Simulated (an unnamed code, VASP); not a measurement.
# Cross-check of MnAu2 between VASP and the unnamed code

Wanted: the spread between two codes on one cell, functional and k mesh. The cell comes out of the VASP series on this material, whose earlier steps may have relaxed, scaled or displaced it; both programs get it as it stands.

Calculated with the unnamed code; plane waves, with VASP 6.6.1 beside it; relaxation of cell and atoms at PBEsol with D3(BJ) and relaxation of cell and atoms at r2SCAN.

## Step 1: Starting point

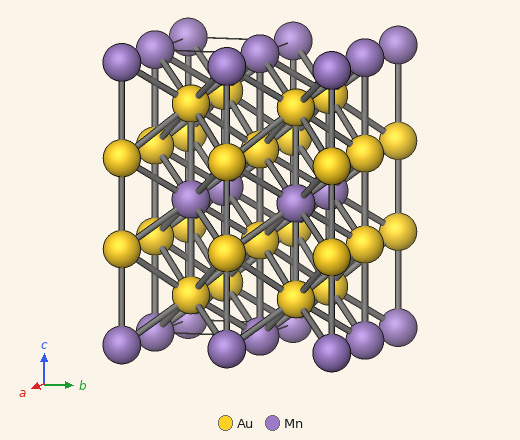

Start, viewed slightly off an axis; gold yellow, manganese light purple. 2×2×1 cells are drawn. This picture shows the conventional cell, with its axes. Some periodic images of atoms are drawn too.

Coordinates:

```xyz
3
Lattice="-1.6492 1.6492 4.2652 1.6492 -1.6492 4.2652 1.6492 1.6492 -4.2652" Properties=species:S:1:pos:R:3 pbc="T T T"
Au    0.0000    0.0000    2.8923
Au    0.0000    0.0000    5.6381
Mn    0.0000    0.0000    0.0000
```

## Step 2: VASP: relaxation of cell and atoms, PBEsol with D3(BJ)

The relaxed volume is the usual yardstick between codes: its relative difference is about their pressure difference at one cell divided by the bulk modulus.

Lines of VASP's logs that name or quote its potential files are left out.

File INCAR:

```
SYSTEM = MnAu2
PREC = Accurate
ENCUT = 450
EDIFF = 1E-06
NELM = 100
ISMEAR = 1
SIGMA = 0.15
LREAL = .FALSE.
ALGO = Normal
GGA = PS
IVDW = 12
NBANDS = 28
ISPIN = 2
MAGMOM = 0 0 4
LASPH = .TRUE.
LMAXMIX = 4
LORBIT = 11
LWAVE = .FALSE.
LCHARG = .FALSE.
KPAR = 4
IBRION = 2
NSW = 50
ISIF = 3
EDIFFG = -0.006
```

File POSCAR:

```
MnAu2
1.0
   -1.6491693635      1.6491693635      4.2652177806
    1.6491693635     -1.6491693635      4.2652177806
    1.6491693635      1.6491693635     -4.2652177806
Au Mn
2 1
Direct
    0.3390603847      0.3390603847      0.0000000000
    0.6609396153      0.6609396153      0.0000000000
    0.0000000000      0.0000000000      0.0000000000
```

File KPOINTS:

```
Automatic mesh
0
Gamma
14 14 14
0 0 0
```

PAW data sets: Au and Mn_pv (PBE family, release 64).

The run is started by

```sh
$ mpirun -np 4 vasp_std
```

Numbers of over 12 decimals in the logs are rounded to 6 here.

The program printed:

```text
[banner, memory and clock lines left out]
running    4 mpi-ranks, on    1 nodes
 distrk:  each k-point on    1 cores,    4 groups
 distr:  one band on    1 cores,    1 groups

 POSCAR found type information on POSCAR AuMn
 POSCAR found :  2 types and       3 ions
|                                                                             |
|               ----> ADVICE to this user running VASP <----                  |
|                                                                             |
|     You enforced a specific xc type in the INCAR file but a different       |
|     [... a line on the potential file left out ...]
|     I HOPE YOU KNOW WHAT YOU ARE DOING!                                     |
|                                                                             |

 LDA part: xc-table for (Slater+PW92), standard interpolation
 POSCAR, INCAR and KPOINTS ok, starting setup
 FFT: planning ... GRIDC
 FFT: planning ... GRID_SOFT
 FFT: planning ... GRID
 WAVECAR not read
 entering main loop
       N       E                     dE             d eps       ncg     rms          rms(c)
DAV:   1     0.279004361253E+03    0.27900E+03   -0.16776E+04 27808   0.122E+03
DAV:   2    -0.836604697104E+01   -0.28737E+03   -0.27036E+03 27864   0.341E+02
DAV:   3    -0.192249923994E+02   -0.10859E+02   -0.10700E+02 30304   0.742E+01
DAV:   4    -0.193342095676E+02   -0.10922E+00   -0.10917E+00 30748   0.730E+00
DAV:   5    -0.193361460969E+02   -0.19365E-02   -0.19365E-02 29508   0.979E-01    0.176E+01
DAV:   6    -0.180051959622E+02    0.13310E+01   -0.52913E+00 29180   0.258E+01    0.108E+01
DAV:   7    -0.179203055194E+02    0.84890E-01   -0.17201E+00 29484   0.257E+01    0.946E+00
DAV:   8    -0.177127945108E+02    0.20751E+00   -0.37500E-01 29404   0.748E+00    0.399E+00
DAV:   9    -0.177044615279E+02    0.83330E-02   -0.44320E-02 31424   0.250E+00    0.161E+00
DAV:  10    -0.177078607672E+02   -0.33992E-02   -0.12998E-02 29404   0.120E+00    0.234E-01
DAV:  11    -0.177082337755E+02   -0.37301E-03   -0.10051E-03 29368   0.326E-01    0.743E-02
DAV:  12    -0.177082577773E+02   -0.24002E-04   -0.12933E-04 29828   0.860E-02    0.357E-02
DAV:  13    -0.177082576115E+02    0.16575E-06   -0.74472E-06 30336   0.210E-02
   1 F= -.19273843E+02 E0= -.19273579E+02  d E =-.192738E+02  mag=     3.9102
 curvature:   0.00 expect dE= 0.000E+00 dE for cont linesearch  0.000E+00
 trial: gam= 0.00000 g(F)=  0.202E-05 g(S)=  0.127E-03 ort = 0.000E+00 (trialstep = 0.100E+01)
 search vector abs. value=  0.129E-03
 bond charge predicted
       N       E                     dE             d eps       ncg     rms          rms(c)
DAV:   1    -0.177074654720E+02    0.79231E-03   -0.43781E-02 29508   0.204E+00    0.476E-01
DAV:   2    -0.177048578283E+02    0.26076E-02   -0.99940E-03 29320   0.126E+00    0.448E-01
DAV:   3    -0.177042781681E+02    0.57966E-03   -0.17922E-03 29416   0.723E-01    0.159E-01
DAV:   4    -0.177042293333E+02    0.48835E-04   -0.21396E-04 29524   0.158E-01    0.704E-02
DAV:   5    -0.177042220999E+02    0.72334E-05   -0.14393E-05 29896   0.354E-02    0.364E-02
DAV:   6    -0.177042209149E+02    0.11850E-05   -0.88463E-06 29304   0.327E-02    0.725E-03
DAV:   7    -0.177042206312E+02    0.28371E-06   -0.12600E-06 18276   0.128E-02
   2 F= -.19273737E+02 E0= -.19273474E+02  d E =0.105538E-03  mag=     3.9059
 trial-energy change:    0.000106  1 .order    0.000061   -0.000129    0.000251
 step:   0.2188(harm=  0.3396)  dis= 0.00005  next Energy=   -19.273856 (dE=-0.136E-04)
 bond charge predicted
       N       E                     dE             d eps       ncg     rms          rms(c)
DAV:   1    -0.177093895983E+02   -0.51687E-02   -0.26848E-02 29500   0.160E+00    0.372E-01
DAV:   2    -0.177077969551E+02    0.15926E-02   -0.61320E-03 29296   0.989E-01    0.352E-01
DAV:   3    -0.177074391682E+02    0.35779E-03   -0.10919E-03 29424   0.557E-01    0.124E-01
DAV:   4    -0.177074085480E+02    0.30620E-04   -0.12547E-04 29464   0.119E-01    0.560E-02
DAV:   5    -0.177074025942E+02    0.59538E-05   -0.89099E-06 30140   0.291E-02    0.281E-02
DAV:   6    -0.177074012668E+02    0.13273E-05   -0.53910E-06 29272   0.264E-02    0.530E-03
DAV:   7    -0.177074011531E+02    0.11376E-06   -0.75843E-07 14692   0.971E-03
   3 F= -.19273845E+02 E0= -.19273581E+02  d E =-.256799E-05  mag=     3.9095
 curvature:  -0.16 expect dE=-0.164E-05 dE for cont linesearch -0.131E-05
 trial: gam= 0.00000 g(F)=  0.615E-06 g(S)=  0.940E-05 ort =-0.321E-04 (trialstep = 0.844E+00)
 search vector abs. value=  0.100E-04
 reached required accuracy - stopping structural energy minimisation
```

Hardware: 4 MPI ranks of Intel Xeon 6975P-C (Granite Rapids), shared host.

From OUTCAR (step 2):

```text
ion  position               nearest neighbor table
   1  0.339  0.339  0.000-   3 2.71   3 2.71   3 2.71   3 2.71   2 2.75   2 2.78   2 2.78   2 2.78
                             2 2.78   3 2.89
   2  0.661  0.661  0.000-   3 2.71   3 2.71   3 2.71   3 2.71   1 2.75   1 2.78   1 2.78   1 2.78
                             1 2.78   3 2.89
   3  0.000  0.000  0.000-   2 2.71   2 2.71   2 2.71   1 2.71   2 2.71   1 2.71   1 2.71   1 2.71
                             1 2.89   2 2.89

  LATTYP: Found a body centered tetragonal cell.
 ALAT       =     3.2983387270
 C/A-ratio  =     2.5862824492

 Subroutine GETGRP returns: Found 16 space group operations
 (whereof 16 operations were pure point group operations)

The static configuration has the point symmetry D_4h.

 Found    244 irreducible k-points:

   k-points           NKPTS =    244   k-points in BZ     NKDIM =    244   number of bands    NBANDS=     28

   dimension x,y,z NGX =    36 NGY =   36 NGZ =   36
   dimension x,y,z NGXF=    72 NGYF=   72 NGZF=   72

   ENCUT  =  450.0 eV  33.07 Ry    5.75 a.u.   8.41  8.41  8.41*2*pi/ulx,y,z

   NELECT =      35.0000    total number of electrons

 k-points in reciprocal lattice and weights: Automatic mesh
   0.00000000  0.00000000  0.00000000       0.000
   0.07142857  0.00000000  0.00000000       0.003
   0.14285714 -0.00000000  0.00000000       0.003
   0.21428571  0.00000000  0.00000000       0.003
   0.28571429  0.00000000 -0.00000000       0.003
   0.35714286  0.00000000 -0.00000000       0.003
   0.42857143  0.00000000  0.00000000       0.003
   0.50000000  0.00000000 -0.00000000       0.001
   0.07142857  0.07142857  0.00000000       0.003
[...]
-0.42857143 -0.42857143  0.42857143       0.001
   0.50000000  0.50000000  0.50000000       0.000

 Edisp (eV)   -1.56952

 average (electrostatic) potential at core
       1 -64.1986       2 -64.1986       3 -64.8266

 E-fermi :   9.6829

 spin component 1
 k-point     1 :       0.0000    0.0000    0.0000
  band No.  band energies     occupation
    ...
     15       6.6909      1.00000
     16       7.2306      1.00000
     17       7.2306      1.00000
     18       7.6954      1.00000
     19       8.1061      1.00000
     20      12.0684     -0.00000
     21      12.3811     -0.00000
     22      19.2788      0.00000
     23      19.2788      0.00000
     24      19.6561      0.00000
    ...

 k-point     2 :       0.0714    0.0000    0.0000
  band No.  band energies     occupation
    ...
     15       6.7140      1.00000
     16       7.2213      1.00000
     17       7.4797      1.00000
     18       7.6818      1.00000
     19       8.1742      1.00000
     20      11.7767     -0.00000
     21      12.8836      0.00000
     22      17.8969      0.00000
     23      18.8527      0.00000
     24      18.9969      0.00000
    ...

 k-point     3 :       0.1429   -0.0000    0.0000
  band No.  band energies     occupation
    ...
     15       6.7764      1.00000
     16       7.1990      1.00000
     17       7.6489      1.00000
     18       7.8218      1.00000
     19       8.3443      1.00000
     20      11.4796     -0.00000
     21      13.7420      0.00000
     22      15.9402      0.00000
     23      17.6203      0.00000
     24      18.7821      0.00000
    ...

 k-point     4 :       0.2143    0.0000    0.0000
  band No.  band energies     occupation
    ...
     15       6.8694      1.00000
     16       7.1966      1.00000
     17       7.6129      1.00000
     18       8.0950      1.00000
     19       8.5041      1.00000
     20      11.1645     -0.00000
     21      13.9042      0.00000
     22      14.8645      0.00000
     23      16.6107      0.00000
     24      18.8364      0.00000
    ...

 k-point     5 :       0.2857    0.0000   -0.0000
  band No.  band energies     occupation
    ...
     15       6.9483      1.00000
     16       7.3015      1.00000
     17       7.5845      1.00000
     18       8.3075      1.00000
     19       8.5362      1.00000
     20      10.7104     -0.00000
     21      12.1327     -0.00000
     22      15.2329      0.00000
     23      16.6833      0.00000
     24      19.2147      0.00000
    ...

 k-point     6 :       0.3571    0.0000   -0.0000
  band No.  band energies     occupation
    ...
     15       7.0106      1.00000
     16       7.5362      1.00000
     17       7.5747      1.00000
     18       8.4003      1.00000
     19       8.4785      1.00000
     20      10.0069     -0.00460
     21      10.6005     -0.00000
     22      14.8394      0.00000
     23      18.0001      0.00000
     24      19.9096      0.00000
    ...

 Edisp (eV)   -1.56644

  Total       0.01141     0.01141     0.01799     0.00000    -0.00000     0.00000
  in kB       0.39433     0.39433     0.62161     0.00000    -0.00000     0.00000
  external pressure =        0.47 kB  Pullay stress =        0.00 kB

  energy-cutoff  :      450.00
  volume of cell :       46.38
      direct lattice vectors                 reciprocal lattice vectors
    -1.648861705  1.648861705  4.264504710     0.000000000  0.303239501  0.117246910
     1.648861705 -1.648861705  4.264504710     0.303239501  0.000000000  0.117246910
     1.648861705  1.648861705 -4.264504710     0.303239501  0.303239501  0.000000000

 POSITION                                       TOTAL-FORCE (eV/Angst)
 -----------------------------------------------------------------------------------
      0.00000      0.00000      2.89190         0.000000     -0.000000      0.002525
      0.00000      0.00000      5.63711        -0.000000      0.000000     -0.002525
      0.00000      0.00000      0.00000        -0.000000     -0.000000     -0.000000
 -----------------------------------------------------------------------------------
    total drift:                               -0.000000     -0.000000      0.000000

  FREE ENERGIE OF THE ION-ELECTRON SYSTEM (eV)
  ---------------------------------------------------
  free  energy   TOTEN  =       -19.2738453809 eV

  energy  without entropy=      -19.2730522725  energy(sigma->0) =      -19.27358101

 reached required accuracy - stopping structural energy minimisation

 total charge
# of ion       s       p       d       tot
------------------------------------------
    1        0.642   0.458   8.686   9.785
    2        0.642   0.458   8.686   9.785
    3        0.280   6.240   4.982  11.502
--------------------------------------------------
tot          1.563   7.156  22.353  31.072

 magnetization (x)
# of ion       s       p       d       tot
------------------------------------------
    1       -0.033  -0.028   0.102   0.041
    2       -0.033  -0.028   0.102   0.041
    3        0.024   0.015   3.686   3.724
--------------------------------------------------
tot         -0.042  -0.041   3.889   3.807

[... 6 further parts left out ...]
```

CONTCAR:

```
MnAu2
   1.00000000000000
    -1.6488617045356957    1.6488617045356957    4.2645047100396161
     1.6488617045356957   -1.6488617045356957    4.2645047100396161
     1.6488617045356957    1.6488617045356957   -4.2645047100396161
  Au              Mn
     2     1
Direct
     0.3390660330279990    0.3390660330279990    0.0000000000000000
     0.6609339669720010    0.6609339669720010    0.0000000000000000
     0.0000000000000000    0.0000000000000000    0.0000000000000000
```

(Continued in part 2 of 2.)

[Lines on the potential files, build, host, timing and source positions are cut from VASP's logs without a mark.]

[Logs are printed without paths, hosts, clocks, repeated set-up lines and the standing remarks that a program may print on its own settings, such as how far it seeks lower states.]

[Hosts, paths, dates, database ids (printed as entryN), source tags and the programs' standing remarks are cut or masked in the printed files.]
